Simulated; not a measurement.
# Cd_Ga in GaP: formation energy and charge states

Cd on a Ga site (Cd_Ga) in GaP (F4̄3m), in a supercell of 54 atoms. The total energies were computed with r²SCAN. Formation energies are given with chemical potentials of the pure elements. For Ga that is the Ga-rich limit. Other conditions shift all charge states alike, by an amount that depends on the compounds of Cd too. Each straight piece belongs to one charge state, whose charge is the slope; dots mark the transition levels.

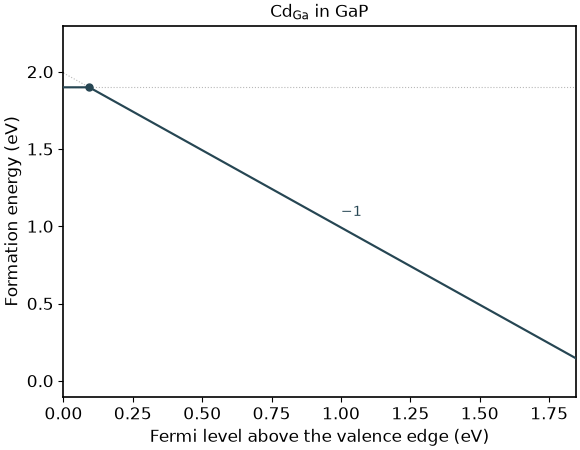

**Which charge state is the lowest with the Fermi level 0.4 eV above the valence edge, and what does the defect cost there?** −1, at 1.59 eV.

**Where is the level ε(0/−1)?** 0.09 eV above the valence edge, which is 1.75 eV below the conduction edge.

**Does it act as a donor or an acceptor when the Fermi level is in the middle of the gap?** As an acceptor: it is negatively charged.

Levels within about 0.2 eV of a band edge can't be told from shallow ones in a cell of 54 atoms. Charge states from +1 to −1 were run. In charge state +1 carriers would sit in a band of the host, so it is left out. The corrections for finite cell size reach 0.03 eV. The gap is 1.85 eV in r²SCAN, as a rule still less than the measured one. Cd is taken from the pure element. If one of its compounds is more stable under these conditions, the defect costs more, by the same amount in every charge state.

Measured cost of this study's runs, whether or not they are used above, all on 4 threads of Arm Neoverse V2, shared host:

| run | level | formula | atoms | charge | k-mesh | cutoff | runs | wall time |
| --- | --- | --- | --- | --- | --- | --- | --- | --- |
| relaxation of atoms | r2SCAN | CdGa26P27 | 54 | -1 | 2×2×2 | 500 eV | 1 | 6.3 min |
| relaxation of atoms | r2SCAN, spin-polarised | CdGa26P27 | 54 | 0 | 2×2×2 | 500 eV | 1 | 25 min |
| relaxation of atoms | r2SCAN | CdGa26P27 | 54 | +1 | 2×2×2 | 500 eV | 1 | 11 min |
| relaxation of atoms | r2SCAN, spin-polarised | CdGa26P27 | 54 | +1 | 2×2×2 | 500 eV | 1 | 16 min |
| relaxation of atoms | r2SCAN | GaP | 2 | 0 | 6×6×6 | 500 eV | 1 | 2 s |
| SCF, from a saved state | r2SCAN | CdGa26P27 | 54 | -1 | 2×2×2 | 500 eV | 1 | 88 s |
| SCF, from a saved state | r2SCAN, spin-polarised | CdGa26P27 | 54 | 0 | 2×2×2 | 500 eV | 3 | 5.8 to 42 min each |
| SCF and fields at the nuclei, from a saved state | r2SCAN, spin-polarised | CdGa26P27 | 54 | 0 | 2×2×2 | 500 eV | 1 | 2.5 min |
| SCF, from a saved state | r2SCAN | CdGa26P27 | 54 | +1 | 2×2×2 | 500 eV | 1 | 78 s |
| SCF and fields at the nuclei, from a saved state | r2SCAN, spin-polarised | CdGa26P27 | 54 | +1 | 2×2×2 | 500 eV | 1 | 2.5 min |
| SCF and bands | r2SCAN | GaP | 2 | 0 | 6×6×6 | 500 eV | 1 | 3 s |
| place-levels (post-processing) | r2SCAN | CdGa26P27 | 54 | 0 | – | – | 1 | 0.34 s |

Each time is that of one step. Some steps read the files of earlier runs, which need not all be listed here.
